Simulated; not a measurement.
**Geometry relaxation, with input and output: SiH2F2**

SiH2F2, computed with RKS PBE0-D4/def2-TZVP.

Figures and captions count atoms from 1; the log counts them from 0 in places.

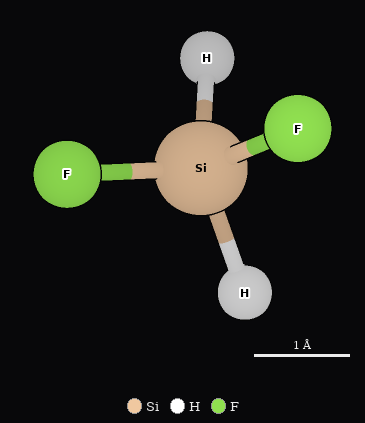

**Figure 1.** The starting structure (ball-and-stick view, seen at a tilt). Bond lengths as drawn: F–Si 1.59 to 1.60 Å and H–Si 1.47 to 1.48 Å.

Input:
```yaml
crystal:
  periodic: [false, false, false]
  atoms:
    - {symbol: Si, position_ang: [-1.034787, 0.579945, -0.552798]}
    - {symbol: H, position_ang: [-1.079963, -0.438591, 0.522771]}
    - {symbol: F, position_ang: [-0.052752, 1.773605, -0.172396]}
    - {symbol: F, position_ang: [-2.488214, 1.238390, -0.469423]}
    - {symbol: H, position_ang: [-0.889201, 0.135532, -1.942808]}
basis:
  gaussian: {orbitals: def2-TZVP}
hamiltonian: {xc: pbe0, dispersion: d4}
relax: {f_tol: 0.005, max_steps: 200}
```

Launch command:
```bash
dft run in.yaml --threads 8 --pin off --events-out ev --progress --plain --max-ram 19148MiB
```

Output:
```
Functional definition: PBE0
  name "PBE0"
  cite "Adamo & Barone, J. Chem. Phys. 110, 6158 (1999) doi:10.1063/1.478522"
  cite "Perdew, Burke & Ernzerhof, Phys. Rev. Lett. 77, 3865 (1996) doi:10.1103/PhysRevLett.77.3865"
  parent pbe
  parameter a = 0.25
  parameter kappa = 0.804
  parameter beta = 0.06672455060314922
  exchange = (1 - a)*pbe_x(kappa = kappa, mu = beta*pi^2/3) + a*exact_x
  correlation = pbe_c(beta = beta)
668 factors; their error is unknown
mean field evaluation 1: about -13339.0358 eV, gradient 4.2e1 eV
mean field evaluation 2: about -13335.8024 eV, gradient 6.5e1 eV
mean field evaluation 4: about -13341.3608 eV, gradient 4.2e-1 eV
mean field evaluation 8: about -13341.4183 eV, gradient 1.5e-2 eV
mean field -13341.41828758 eV, -490.2880789305 hartree, gradient 6.2e-5 eV, S^2 0.000000; 0 other end points of the search recorded, 0 dependent functions left out
the calculation of the forces begins
reference -13341.41831017 eV, -490.2880797604 hartree; 17, 17 occupied and 94, 94 virtual orbitals, 668 factors
relax step   1: F+E_penalty+E_count = -13341.46546065 eV  Δ(F+E_penalty+E_count) = +0.000e0 eV  max|allowed force component| = 1.068e0 eV/Å  Δτ_max = 0.0000 Å  (22 SCF iters, accepted)
these checks for a lower state are left out or cut short: starts, cluster_reference, orbital_swaps, neighbouring_geometries, increment
668 factors; their error is unknown
mean field evaluation 16: about -13341.4901 eV, gradient 1.3e-1 eV
mean field -13341.49013964 eV, -490.2907194451 hartree, gradient 1.1e-5 eV, S^2 0.000000; 0 other end points of the search recorded, 0 dependent functions left out
the calculation of the forces begins
reference -13341.49016234 eV, -490.2907202792 hartree; 17, 17 occupied and 94, 94 virtual orbitals, 668 factors
relax step   2: F+E_penalty+E_count = -13341.53733897 eV  Δ(F+E_penalty+E_count) = -7.188e-2 eV  max|allowed force component| = 3.854e-1 eV/Å  Δτ_max = 0.0613 Å  (26 SCF iters, accepted)
these checks for a lower state are left out or cut short: starts, cluster_reference, orbital_swaps, neighbouring_geometries, increment
668 factors; their error is unknown
mean field -13341.49396416 eV, -490.2908599935 hartree, gradient 1.0e-5 eV, S^2 0.000000; 0 other end points of the search recorded, 0 dependent functions left out
the calculation of the forces begins
reference -13341.49398679 eV, -490.2908608251 hartree; 17, 17 occupied and 94, 94 virtual orbitals, 668 factors
relax step   3: F+E_penalty+E_count = -13341.54115236 eV  Δ(F+E_penalty+E_count) = -3.813e-3 eV  max|allowed force component| = 5.204e-1 eV/Å  Δτ_max = 0.0402 Å  (27 SCF iters, accepted)
these checks for a lower state are left out or cut short: starts, cluster_reference, orbital_swaps, neighbouring_geometries, increment
668 factors; their error is unknown
mean field evaluation 32: about -13341.4994 eV, gradient 6.6e-4 eV
mean field -13341.49938125 eV, -490.2910590679 hartree, gradient 2.5e-5 eV, S^2 0.000000; 0 other end points of the search recorded, 0 dependent functions left out
the calculation of the forces begins
reference -13341.49940392 eV, -490.2910599011 hartree; 17, 17 occupied and 94, 94 virtual orbitals, 668 factors
relax step   4: F+E_penalty+E_count = -13341.54654297 eV  Δ(F+E_penalty+E_count) = -5.391e-3 eV  max|allowed force component| = 8.170e-3 eV/Å  Δτ_max = 0.0127 Å  (26 SCF iters, accepted)
these checks for a lower state are left out or cut short: starts, cluster_reference, orbital_swaps, neighbouring_geometries, increment
668 factors; their error is unknown
mean field -13341.49938562 eV, -490.2910592284 hartree, gradient 3.4e-5 eV, S^2 0.000000; 0 other end points of the search recorded, 0 dependent functions left out
the calculation of the forces begins
reference -13341.49940829 eV, -490.2910600617 hartree; 17, 17 occupied and 94, 94 virtual orbitals, 668 factors
relax step   5: F+E_penalty+E_count = -13341.54654661 eV  Δ(F+E_penalty+E_count) = -3.643e-6 eV  max|allowed force component| = 2.611e-4 eV/Å  Δτ_max = 0.0006 Å  (18 SCF iters, accepted)
```

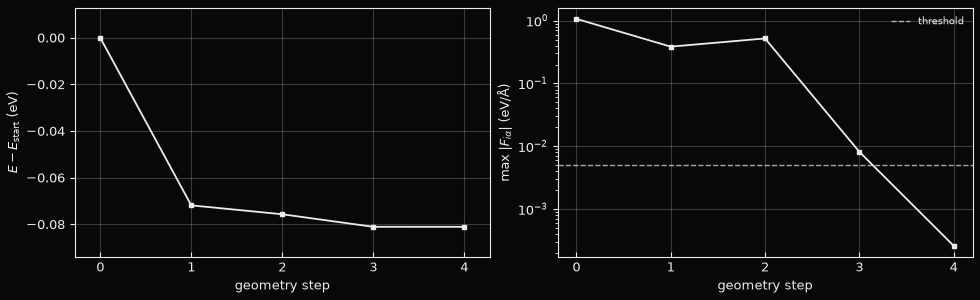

**Figure 2.** Progress of the relaxation, step by step (the first geometry is step 0 here and step 1 in the log).

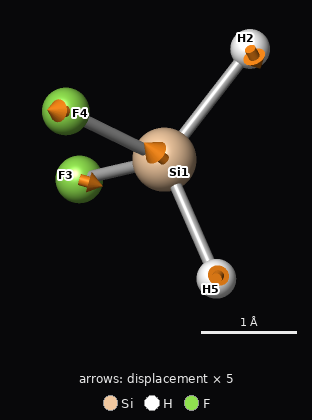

**Figure 3.** The starting structure with the displacements as orange arrows, magnified 5 times (ball-and-stick view, seen at a tilt). The two geometries are laid on each other by the best rigid fit. The largest move after the best rigid fit is that of Si1, 0.071 Å. By element the largest moves are Si 0.071 Å, H 0.060 Å, F 0.059 Å. Among the contacts that change: Si1–F4 1.598 → 1.586 Å, Si1–H5 1.467 → 1.475 Å, Si1–H2 1.482 → 1.475 Å, Si1–F3 1.592 → 1.586 Å. Among the angles that change: H2–Si1–F4 102.6° → 108.5°, F3–Si1–H5 113.1° → 108.5°, H2–Si1–H5 118.9° → 114.6°. Over 4 geometry steps the energy falls by 0.081 eV. The largest force component goes from 1.1 to 0.00026 eV/Å. (Atoms are counted from 1 in the order of the input.)

```
668 factors; their error is unknown
mean field -13341.49938562 eV, -490.2910592284 hartree, gradient 3.4e-5 eV, S^2 0.000000; 1 other end points of the search recorded, 0 dependent functions left out
the calculation of the forces begins
reference -13341.49940829 eV, -490.2910600617 hartree; 17, 17 occupied and 94, 94 virtual orbitals, 668 factors
Total energy: -13341.54656928 eV, -490.2927931961 hartree
Atom 0 at    -1.098060     0.605814    -0.534584 Å, force     0.000078    -0.000127    -0.000084 eV/Å
Atom 1 at    -1.025735    -0.443825     0.498560 Å, force    -0.000027     0.000061     0.000261 eV/Å
Atom 2 at    -0.032263     1.727494    -0.188285 Å, force    -0.000029    -0.000061     0.000017 eV/Å
Atom 3 at    -2.538443     1.266459    -0.481201 Å, force    -0.000019    -0.000009     0.000014 eV/Å
Atom 4 at    -0.850416     0.132940    -1.909145 Å, force    -0.000003     0.000136    -0.000208 eV/Å
Dipole moment:     0.061411    -0.292197    -0.065525 e Å
```

Trajectory as extended XYZ (Å, eV, eV/Å), 5 frames, from step=1 to step=5:
```
5
Properties=species:S:1:pos:R:3:forces:R:3 step=1 energy=-13341.46546
Si   -1.0348    0.5799   -0.5528   -1.0678   0.6951   0.6396
H    -1.0800   -0.4386    0.5228    0.4340  -0.0507  -0.2184
F    -0.0528    1.7736   -0.1724    0.1807  -0.4561  -0.2018
F    -2.4882    1.2384   -0.4694    0.0824  -0.0851  -0.1547
H    -0.8892    0.1355   -1.9428    0.3707  -0.1032  -0.0647
5
Properties=species:S:1:pos:R:3:forces:R:3 step=2 energy=-13341.53734
Si   -1.0846    0.5981   -0.5379   -0.3854   0.3516   0.1857
H    -1.0292   -0.4604    0.4962    0.0546   0.1027  -0.0735
F    -0.0488    1.7511   -0.1823    0.0149  -0.2488  -0.0738
F    -2.5257    1.2826   -0.4777    0.2488  -0.2374  -0.0442
H    -0.8567    0.1174   -1.9129    0.0672   0.0319   0.0057
5
Properties=species:S:1:pos:R:3:forces:R:3 step=3 energy=-13341.54115
Si   -1.1009    0.6144   -0.5321    0.2407  -0.5204  -0.1160
H    -1.0275   -0.4383    0.4999    0.0001   0.0143  -0.0068
F    -0.0270    1.7184   -0.1909    0.1464   0.2549   0.0782
F    -2.5370    1.2544   -0.4847   -0.3878   0.2519   0.0379
H    -0.8524    0.1399   -1.9069    0.0007  -0.0007   0.0067
5
Properties=species:S:1:pos:R:3:forces:R:3 step=4 energy=-13341.54654
Si   -1.0980    0.6060   -0.5344   -0.0015  -0.0082  -0.0041
H    -1.0257   -0.4443    0.4982    0.0002   0.0025   0.0023
F    -0.0324    1.7278   -0.1884    0.0043   0.0035   0.0028
F    -2.5383    1.2666   -0.4813   -0.0039   0.0017   0.0017
H    -0.8505    0.1327   -1.9087    0.0010   0.0005  -0.0028
5
Properties=species:S:1:pos:R:3:forces:R:3 step=5 energy=-13341.54655
Si   -1.0981    0.6058   -0.5346    0.0001  -0.0001  -0.0001
H    -1.0257   -0.4438    0.4986    0.0000   0.0001   0.0003
F    -0.0323    1.7275   -0.1883    0.0000  -0.0001   0.0000
F    -2.5384    1.2665   -0.4812    0.0000   0.0000   0.0000
H    -0.8504    0.1329   -1.9091    0.0000   0.0001  -0.0002
```

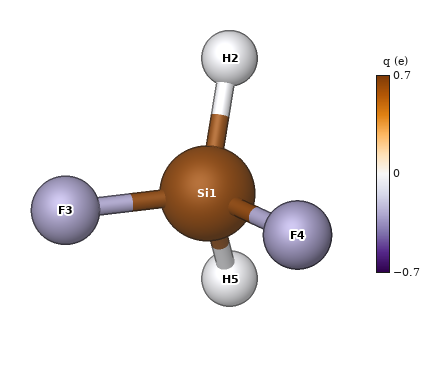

**Figure 4.** Mulliken charges, as the colour of each atom (ball-and-stick view, seen at a tilt; atoms are numbered from 1 in the order of the input; Mulliken charges depend strongly on the basis). By element: Si +0.66, H −0.03 and F −0.30 e.

Results in brief:

| quantity | value |
| --- | --- |
| outcome | converged |
| total energy | −13341.5466 eV |
| mean-field energy | −13341.4994 eV |
| dispersion energy | −0.0472 eV |
| SCF solution under orbital rotations | stable |
| largest force (length of the vector) at the end | under 0.001 eV/Å |
| dipole moment | 1.47 D |
| hardware | 8 threads of Intel Xeon, 31 GiB of memory available, shared host |
| wall time | 1.3 s (CPU time 7.2 s) |
| peak memory | 0.47 GiB |
